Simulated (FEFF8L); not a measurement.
# EXAFS of Na₂S at the S K edge at several temperatures

Na₂S (space group Fm3̄m, No. 225), a = 6.547 Å. The EXAFS of the S atoms was computed with FEFF from the structure: scattering paths within 5.9 Å, amplitude factor 1. Left: the oscillations, weighted by k². Right: the size of their Fourier transform over k from 3 to 11.5 1/Å. The nearest neighbours are eight Na at 2.83 Å and 12 S at 4.63 Å.

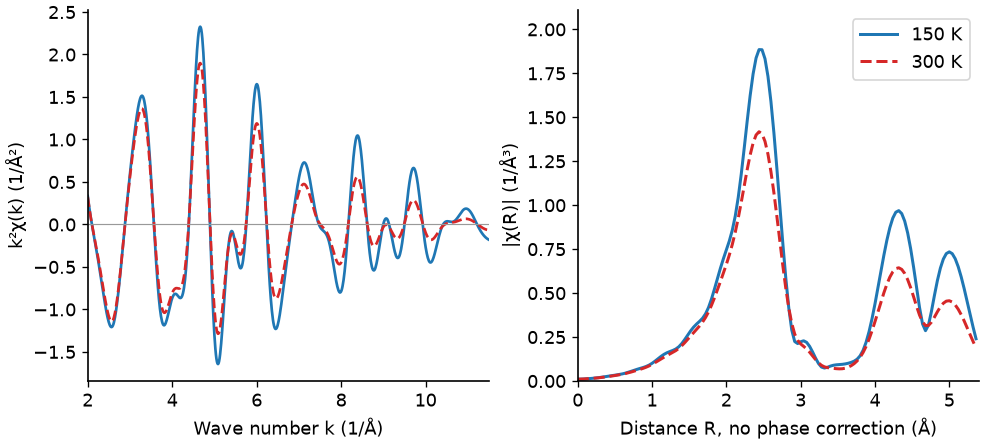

From 150 to 300 K the oscillations between 8 and 12 1/Å shrink to 50 % of their size, and the transform's peak at 2.46 Å, the highest at 150 K, to 75 %. The thermal motion of the atoms smears the distances, which damps the signal more the larger k is. Its size comes from a correlated Debye model with an assumed Debye temperature of 440 K, not from measured or computed vibrations. As all pairs share one Debye temperature, stiff bonds come out too soft and soft ones too stiff. The atoms keep the same mean places at all temperatures: expansion and changes of structure are left out.

Wall times of the underlying runs (FEFF8L, Na2S, core hole full), all on 1 thread of Arm Neoverse N1, shared host:

| run | wall time |
| --- | --- |
| EXAFS paths | 5.9 s |
| EXAFS from stored paths | 0.07 s |

Each time is that of one step. Some steps read the files of earlier runs, which need not all be listed here.
